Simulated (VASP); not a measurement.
# CdSe: density of states

CdSe (space group F4̄3m, No. 216), a = 6.011 Å. An LDA calculation by VASP (10 × 10 × 10 k-points). The cell was relaxed with LDA. Zero is the top of the valence band.

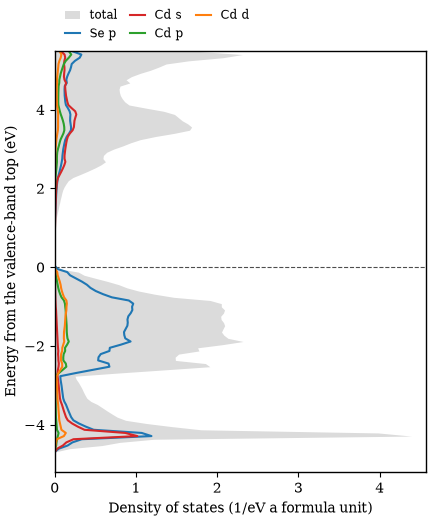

On the mesh of the run the filled and the empty states are 0.43 eV apart. The filled states reach without a break from zero down to about −4.6 eV and hold 6 electrons a formula unit; taken together they are mainly Se p (about 40 %). The run's other 12 electrons a formula unit lie deeper. Gaps from LDA tend to fall short of measured ones. Just above the gap the states are so sparse that the curve seems empty up to about 1.4 eV. Shares are parts of the total, and like the curves by orbital they count only what lies inside spheres round the atoms. Spin–orbit coupling isn't included. CdSe usually takes another structure.

Cost of the run (VASP, SCF and DOS, LDA, CdSe, 2 atoms, k-mesh 10×10×10, cutoff 400 eV): 7.4 s of wall time on 2 MPI ranks of Intel Xeon 6975P-C (Granite Rapids), shared host.
